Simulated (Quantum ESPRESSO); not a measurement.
# Phonon branches of KF

Carobbiite (KF) in the cubic space group Fm3̄m, a = 5.158 Å. The plot shows phonons computed with LDA in Quantum ESPRESSO by linear response on a 4 × 4 × 4 mesh of wavevectors (a plane-wave cutoff of 1143 eV and 8 × 8 × 8 k-points), at the computed lattice constants.

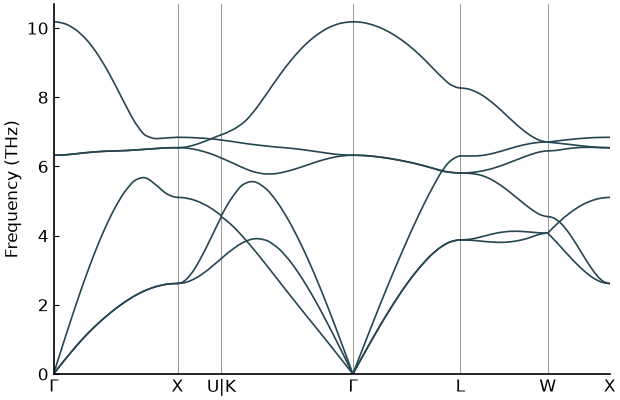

With two atoms in the primitive cell there are six branches, three of them acoustic. The top of the dispersion is 10.18 THz, reached at Γ. Along Γ–X, for example, the two lowest branches coincide: they are the transverse acoustic pair, which reaches 2.62 THz at X. The slopes of the acoustic branches next to Γ give speeds of sound towards X of 2.3 km/s for the two transverse waves and 5.8 km/s for the longitudinal one.

Wall times in the study that this comes from, which may hold more runs than are used here (LDA, KF, 2 atoms, k-mesh 8×8×8, cutoff 84 Ry), on shared hosts:

| program | run | q-mesh | hardware | wall time |
| --- | --- | --- | --- | --- |
| Quantum ESPRESSO's pw.x | SCF | – | 4 MPI ranks of Arm Neoverse V2 | 6.4 s |
| Quantum ESPRESSO's ph.x | phonons by linear response | 4×4×4 | 4 MPI ranks of Arm Neoverse V2 | 40 min |
| Quantum ESPRESSO's matdyn.x | phonon dispersion | 4×4×4 | 1 thread of Arm Neoverse V2 | 0.52 s |

Each time is that of one step. Some steps read the files of earlier runs, which need not all be listed here.

[This study's Quantum ESPRESSO runs used version 7.5.]
